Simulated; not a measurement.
## Run report: CH₆GaNO, geometry relaxation

System: CH₆GaNO.
Method: RKS PBE0-D4/def2-SVP.

The input holds or restrains some coordinates. Figures and captions count atoms from 1; the log counts them from 0 in places.

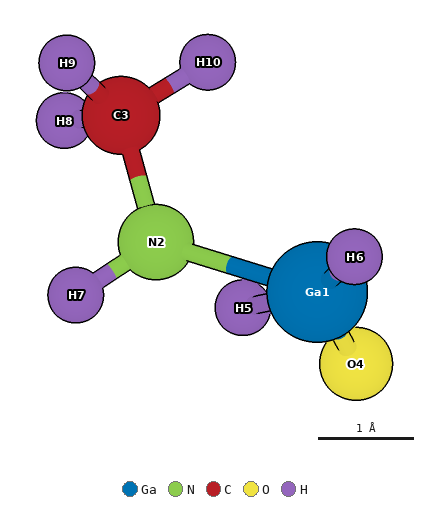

**Figure 1.** The structure as given in the input (ball-and-stick view, seen at a tilt; atoms are numbered from 1 in the order of the input). Sticks mark near contacts. Bond lengths as drawn: C–H 1.09 to 1.10 Å, C–N 1.46 Å, Ga–H 1.54 to 1.87 Å, Ga–N 2.04 Å, Ga–O 1.69 Å and H–N 1.02 Å.

Key numbers

| quantity | value |
| --- | --- |
| outcome | converged under the restraints of the input |
| total energy | −57026.7009 eV |
| mean-field energy | −57026.5505 eV |
| dispersion energy | −0.1504 eV |
| SCF solution under orbital rotations | stable |
| largest force (length of the vector) at the end, held atoms and coordinates included | 1.041 eV/Å |
| dipole moment | 4.15 D |
| hardware | 4 threads of Intel Xeon @ 2.50GHz, 180 GiB of memory available, shared host |
| wall time | 54 s (CPU time 81 s) |
| peak memory | 0.25 GiB |

The input
```yaml
crystal:
  periodic: [false, false, false]
  atoms:
    - {symbol: Ga, position_ang: [-0.994200, 0.316300, 1.487000]}
    - {symbol: N, position_ang: [0.510700, 0.042600, 0.137500]}
    - {symbol: C, position_ang: [0.408000, -0.581200, -1.179200]}
    - {symbol: O, position_ang: [-0.834500, 1.941600, 1.070100]}
    - {symbol: H, position_ang: [0.058500, 1.290600, 0.293300]}
    - {symbol: H, position_ang: [-1.731800, -0.764000, 2.302200]}
    - {symbol: H, position_ang: [1.472300, -0.024200, 0.465300]}
    - {symbol: H, position_ang: [1.122900, -0.141200, -1.879800]}
    - {symbol: H, position_ang: [0.588200, -1.661200, -1.131300]}
    - {symbol: H, position_ang: [-0.600200, -0.419300, -1.565000]}
basis:
  gaussian: {orbitals: def2-SVP}
hamiltonian: {xc: pbe0, dispersion: d4}
relax: {f_tol: 0.04, max_steps: 150, escape_saddle: false, constraints: [{distance: [1, 4]}, {distance: [0, 1]}, {distance: [3, 4]}]}
```

Run as:
```bash
dft run in.yaml --threads 4 --pin off --events-out ev --progress --plain --max-ram 9574MiB
```

What the program printed
```
Functional definition: PBE0
  name "PBE0"
  cite "Adamo & Barone, J. Chem. Phys. 110, 6158 (1999) doi:10.1063/1.478522"
  cite "Perdew, Burke & Ernzerhof, Phys. Rev. Lett. 77, 3865 (1996) doi:10.1103/PhysRevLett.77.3865"
  parent pbe
  parameter a = 0.25
  parameter kappa = 0.804
  parameter beta = 0.06672455060314922
  exchange = (1 - a)*pbe_x(kappa = kappa, mu = beta*pi^2/3) + a*exact_x
  correlation = pbe_c(beta = beta)
1133 factors; integrals over basis functions are off by at most 3.2e-4 eV
mean field evaluation 1: about -57015.8557 eV, gradient 7.2e1 eV
mean field evaluation 2: about -56936.2570 eV, gradient 1.8e2 eV
mean field evaluation 4: about -57025.7973 eV, gradient 1.8e1 eV
mean field evaluation 8: about -57026.4517 eV, gradient 5.3e-1 eV
mean field evaluation 16: about -57026.4696 eV, gradient 4.3e-5 eV
mean field -57026.46956450 eV, -2095.6841025661 hartree, gradient 4.3e-5 eV, S^2 0.000000; 0 other end points of the search recorded, 0 dependent functions left out
the calculation of the forces begins
reference -57026.46959504 eV, -2095.6841036881 hartree; 29, 29 occupied and 75, 75 virtual orbitals, 1133 factors
relax step   1: F+E_penalty+E_count = -57026.61943736 eV  Δ(F+E_penalty+E_count) = +0.000e0 eV  max|allowed force component| = 1.724e0 eV/Å  Δτ_max = 0.0000 Å  (28 SCF iters, accepted)
  distance N 1 - H 4 held at 1.336511 Å   reaction = +6.5142e-1 eV/Å
  distance Ga 0 - N 1 held at 2.039800 Å   reaction = -1.0340e-1 eV/Å
  distance O 3 - H 4 held at 1.350803 Å   reaction = +7.7633e-1 eV/Å
these checks for a lower state are left out or cut short: starts, cluster_reference, orbital_swaps, neighbouring_geometries, increment
1133 factors; integrals over basis functions are off by at most 3.3e-4 eV
mean field -57026.53862404 eV, -2095.6866404571 hartree, gradient 1.8e-5 eV, S^2 0.000000; 0 other end points of the search recorded, 0 dependent functions left out
the calculation of the forces begins
reference -57026.53865450 eV, -2095.6866415766 hartree; 29, 29 occupied and 75, 75 virtual orbitals, 1133 factors
relax step   2: F+E_penalty+E_count = -57026.68889790 eV  Δ(F+E_penalty+E_count) = -6.946e-2 eV  max|allowed force component| = 6.397e-1 eV/Å  Δτ_max = 0.0646 Å  (31 SCF iters, accepted)
  distance N 1 - H 4 held at 1.336511 Å   reaction = +5.7890e-1 eV/Å
  distance Ga 0 - N 1 held at 2.039800 Å   reaction = +1.1002e-1 eV/Å
  distance O 3 - H 4 held at 1.350803 Å   reaction = +9.0571e-1 eV/Å
these checks for a lower state are left out or cut short: starts, cluster_reference, orbital_swaps, neighbouring_geometries, increment
1133 factors; integrals over basis functions are off by at most 3.4e-4 eV
mean field -57026.54855234 eV, -2095.6870053157 hartree, gradient 1.2e-5 eV, S^2 0.000000; 0 other end points of the search recorded, 0 dependent functions left out
the calculation of the forces begins
reference -57026.54858272 eV, -2095.6870064321 hartree; 29, 29 occupied and 75, 75 virtual orbitals, 1133 factors
relax step   3: F+E_penalty+E_count = -57026.69883869 eV  Δ(F+E_penalty+E_count) = -9.941e-3 eV  max|allowed force component| = 9.075e-2 eV/Å  Δτ_max = 0.0361 Å  (32 SCF iters, accepted)
  distance N 1 - H 4 held at 1.336511 Å   reaction = +5.2548e-1 eV/Å
  distance Ga 0 - N 1 held at 2.039800 Å   reaction = +2.5151e-1 eV/Å
  distance O 3 - H 4 held at 1.350803 Å   reaction = +1.0114e0 eV/Å
these checks for a lower state are left out or cut short: starts, cluster_reference, orbital_swaps, neighbouring_geometries, increment
1133 factors; integrals over basis functions are off by at most 3.4e-4 eV
mean field evaluation 32: about -57026.5244 eV, gradient 1.8e0 eV
mean field -57026.55016250 eV, -2095.6870644879 hartree, gradient 6.7e-6 eV, S^2 0.000000; 0 other end points of the search recorded, 0 dependent functions left out
the calculation of the forces begins
reference -57026.55019285 eV, -2095.6870656032 hartree; 29, 29 occupied and 75, 75 virtual orbitals, 1133 factors
relax step   4: F+E_penalty+E_count = -57026.70046976 eV  Δ(F+E_penalty+E_count) = -1.631e-3 eV  max|allowed force component| = 6.737e-2 eV/Å  Δτ_max = 0.0204 Å  (32 SCF iters, accepted)
  distance N 1 - H 4 held at 1.336511 Å   reaction = +5.3688e-1 eV/Å
  distance Ga 0 - N 1 held at 2.039800 Å   reaction = +2.8791e-1 eV/Å
  distance O 3 - H 4 held at 1.350803 Å   reaction = +1.0388e0 eV/Å
these checks for a lower state are left out or cut short: starts, cluster_reference, orbital_swaps, neighbouring_geometries, increment
1133 factors; integrals over basis functions are off by at most 3.4e-4 eV
mean field -57026.55046975 eV, -2095.6870757793 hartree, gradient 1.6e-5 eV, S^2 0.000000; 0 other end points of the search recorded, 0 dependent functions left out
the calculation of the forces begins
reference -57026.55050008 eV, -2095.6870768938 hartree; 29, 29 occupied and 75, 75 virtual orbitals, 1133 factors
relax step   5: F+E_penalty+E_count = -57026.70086661 eV  Δ(F+E_penalty+E_count) = -3.969e-4 eV  max|allowed force component| = 2.895e-2 eV/Å  Δτ_max = 0.0077 Å  (26 SCF iters, accepted)
  distance N 1 - H 4 held at 1.336511 Å   reaction = +5.5707e-1 eV/Å
  distance Ga 0 - N 1 held at 2.039800 Å   reaction = +2.9712e-1 eV/Å
  distance O 3 - H 4 held at 1.350803 Å   reaction = +1.0354e0 eV/Å
```

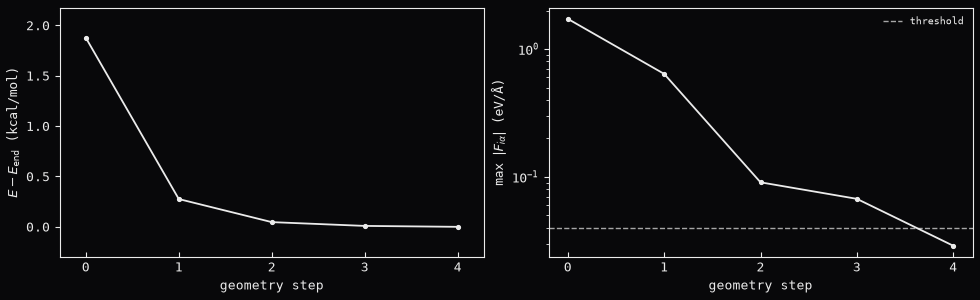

**Figure 2.** Progress of the restrained relaxation, step by step (the first geometry is step 0 here and step 1 in the log).

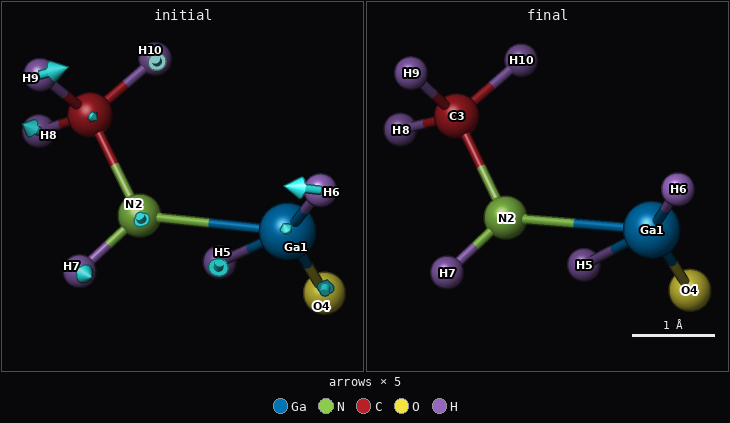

**Figure 3.** Before (left) and after (right) the restrained relaxation, at one scale (ball-and-stick view, seen at a tilt). The teal arrows give the displacements, magnified 5 times. Over 4 geometry steps the energy falls by 1.88 kcal/mol. The largest force component goes from 1.7 to 0.029 eV/Å. The largest move after the best rigid fit is that of H6, 0.10 Å. By element the largest moves are H 0.10 Å, O 0.05 Å, N 0.05 Å, Ga 0.03 Å, C 0.02 Å. Among the contacts that change: Ga1–H5 1.866 → 1.943 Å, Ga1–O4 1.685 → 1.730 Å, C3–H10 1.092 → 1.101 Å, C3–H9 1.096 → 1.104 Å. Among the angles that change: Ga1–N2–H7 119.5° → 116.0°, O4–Ga1–H6 148.4° → 151.4°, N2–Ga1–O4 84.0° → 81.8°. (Atoms are counted from 1 in the order of the input.)

```
1133 factors; integrals over basis functions are off by at most 3.4e-4 eV
mean field -57026.55046975 eV, -2095.6870757793 hartree, gradient 1.6e-5 eV, S^2 0.000000; 1 other end points of the search recorded, 0 dependent functions left out
the calculation of the forces begins
reference -57026.55050008 eV, -2095.6870768938 hartree; 29, 29 occupied and 75, 75 virtual orbitals, 1133 factors
Total energy: -57026.70089694 eV, -2095.6926038763 hartree
Atom 0 at    -0.997821     0.288117     1.482463 Å, force     0.213508    -0.006417    -0.212749 eV/Å
Atom 1 at     0.516601     0.088454     0.130633 Å, force    -0.380147     0.552654     0.271192 eV/Å
Atom 2 at     0.397861    -0.570140    -1.159273 Å, force    -0.005271     0.006813     0.003770 eV/Å
Atom 3 at    -0.854472     1.950572     1.024402 Å, force     0.719070    -0.491628    -0.570340 eV/Å
Atom 4 at     0.088216     1.346939     0.268336 Å, force    -0.544002    -0.066867     0.516498 eV/Å
Atom 5 at    -1.664125    -0.838986     2.295753 Å, force     0.007477     0.002322    -0.002416 eV/Å
Atom 6 at     1.450719    -0.037220     0.521274 Å, force    -0.005798     0.006719    -0.006081 eV/Å
Atom 7 at     1.145218    -0.194947    -1.879293 Å, force    -0.003334    -0.008298     0.002983 eV/Å
Atom 8 at     0.513195    -1.666097    -1.094760 Å, force    -0.006128     0.001336    -0.003360 eV/Å
Atom 9 at    -0.595491    -0.366691    -1.589435 Å, force     0.004625     0.003367     0.000505 eV/Å
Dipole moment:     0.302520    -0.801831    -0.102810 e Å
```

Trajectory as extended XYZ (Å, eV, eV/Å), 5 frames, from step=1 to step=5
```
10
Properties=species:S:1:pos:R:3:forces:R:3 step=1 energy=-57026.61944
Ga   -0.9942    0.3163    1.4870   -0.2447  -1.7102   0.5796
N     0.5107    0.0426    0.1375   -0.4366   0.8198  -0.0151
C     0.4080   -0.5812   -1.1792   -0.1041   0.1408   0.6748
O    -0.8345    1.9416    1.0701    0.8808   0.7477  -1.0747
H     0.0585    1.2906    0.2933   -0.0430   0.2093   0.1755
H    -1.7318   -0.7640    2.3022    0.0601  -0.0610  -0.0259
H     1.4723   -0.0242    0.4653   -0.0216   0.0022   0.2692
H     1.1229   -0.1412   -1.8798    0.1490   0.1023  -0.2540
H     0.5882   -1.6612   -1.1313    0.0079  -0.2487  -0.0810
H    -0.6002   -0.4193   -1.5650   -0.2478  -0.0023  -0.2484
10
Properties=species:S:1:pos:R:3:forces:R:3 step=2 energy=-57026.68890
Ga   -0.9919    0.2974    1.4986    0.0626  -0.6518  -0.0720
N     0.5089    0.0720    0.1357   -0.2158   0.5770   0.0923
C     0.3989   -0.5732   -1.1688    0.0060   0.0932   0.3064
O    -0.8457    1.9348    1.0292    0.7623   0.2341  -0.6930
H     0.0968    1.3364    0.2687   -0.5659  -0.1895   0.5019
H    -1.7016   -0.8081    2.3065    0.0586  -0.0024  -0.0023
H     1.4532   -0.0404    0.5092   -0.0750  -0.0119   0.0179
H     1.1296   -0.1589   -1.8798    0.0375   0.0046  -0.0820
H     0.5545   -1.6622   -1.1147   -0.0072  -0.0693  -0.0258
H    -0.6029   -0.3979   -1.5844   -0.0631   0.0161  -0.0435
10
Properties=species:S:1:pos:R:3:forces:R:3 step=3 energy=-57026.69884
Ga   -1.0090    0.2889    1.4747    0.2783  -0.0434  -0.1298
N     0.5121    0.0866    0.1307   -0.3578   0.4816   0.1502
C     0.3988   -0.5726   -1.1630    0.0184   0.0589   0.0838
O    -0.8379    1.9526    1.0385    0.6578  -0.4187  -0.6369
H     0.0899    1.3475    0.2655   -0.5132  -0.0898   0.5943
H    -1.6731   -0.8300    2.3028   -0.0011   0.0058  -0.0369
H     1.4470   -0.0408    0.5227   -0.0721   0.0194  -0.0140
H     1.1368   -0.1795   -1.8833   -0.0096  -0.0234  -0.0033
H     0.5355   -1.6662   -1.1006   -0.0094   0.0062  -0.0061
H    -0.6002   -0.3865   -1.5879    0.0087   0.0032  -0.0013
10
Properties=species:S:1:pos:R:3:forces:R:3 step=4 energy=-57026.70047
Ga   -0.9974    0.2893    1.4843    0.2042   0.0232  -0.2316
N     0.5149    0.0881    0.1303   -0.3550   0.5219   0.2593
C     0.3984   -0.5707   -1.1611   -0.0104   0.0268   0.0276
O    -0.8531    1.9526    1.0249    0.7274  -0.5328  -0.5553
H     0.0896    1.3474    0.2701   -0.5557  -0.0598   0.5059
H    -1.6669   -0.8365    2.2976    0.0123   0.0061  -0.0039
H     1.4482   -0.0412    0.5231   -0.0195   0.0146  -0.0165
H     1.1429   -0.1900   -1.8816   -0.0086  -0.0127   0.0110
H     0.5203   -1.6662   -1.0976   -0.0073   0.0096  -0.0009
H    -0.5969   -0.3727   -1.5900    0.0126   0.0031   0.0044
10
Properties=species:S:1:pos:R:3:forces:R:3 step=5 energy=-57026.70087
Ga   -0.9978    0.2881    1.4825    0.2135  -0.0064  -0.2127
N     0.5166    0.0885    0.1306   -0.3801   0.5527   0.2712
C     0.3979   -0.5701   -1.1593   -0.0053   0.0068   0.0038
O    -0.8545    1.9506    1.0244    0.7191  -0.4916  -0.5703
H     0.0882    1.3469    0.2683   -0.5440  -0.0669   0.5165
H    -1.6641   -0.8390    2.2958    0.0075   0.0023  -0.0024
H     1.4507   -0.0372    0.5213   -0.0058   0.0067  -0.0061
H     1.1452   -0.1949   -1.8793   -0.0033  -0.0083   0.0030
H     0.5132   -1.6661   -1.0948   -0.0061   0.0013  -0.0034
H    -0.5955   -0.3667   -1.5894    0.0046   0.0034   0.0005
```
